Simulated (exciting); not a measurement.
Two BSE runs for the O K edge of ZrO2, space group P4_2/nmc. Run A: exciting, all-electron LAPW+lo, PBE, exchange and screened direct term (singlet BSE), 4×4×3 shifted k points, 35 conduction bands, |G+q| up to 3 bohr⁻¹, full RPA screening with nempty = 60, Lorentzian half width 0.45 eV. Run B differs in one setting: k mesh, kernel cutoff, basis, band set, screening or width.

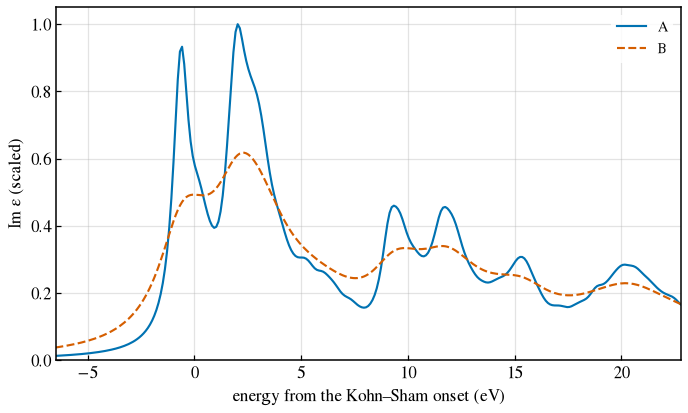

Energy from the Kohn–Sham onset, core level to the lowest empty state found on the meshes used; one zero for both, scaled to A's maximum.

Q: Which is the likeliest?

The half width (eV) from 0.45 to 1.35. Against run A the r.m.s. difference is 28 %. The highest maximum lies at 2.3 eV (0.62), against 2.0 eV (1.00). Only the width of each line changes; the area stays. A table step wider than the lines misses their tops. Other settings could leave a like mark; this is the change that was made.

Wall times in the study that this comes from, which may hold more runs than are used here (exciting, PBE, LAPW, ZrO2, 6 atoms, k-mesh 4×4×3), on shared hosts:

| run | empty bands | hardware | runs | wall time |
| --- | --- | --- | --- | --- |
| SCF | – | 2 MPI ranks of Arm Neoverse V2 | 3 | 74 to 76 s each |
| core-level BSE | 35 | 2 MPI ranks of Arm Neoverse V2 | 1 | 28 min |
| independent-particle core spectrum, from stored matrix elements | 35 | 2 threads of Arm Neoverse V2 | 1 | 1.5 s |
| core-level BSE without the direct term, from stored matrix elements | 35 | 2 threads of Arm Neoverse V2 | 1 | 27 s |
| core-level BSE, from stored matrix elements | 35 | 2 threads of Arm Neoverse V2 | 1 | 28 s |

Each time is that of one step. Some steps read the files of earlier runs, which need not all be listed here.

[Hosts, paths, dates, database ids (printed as entryN), source tags and the programs' standing remarks are cut or masked in the printed files.]
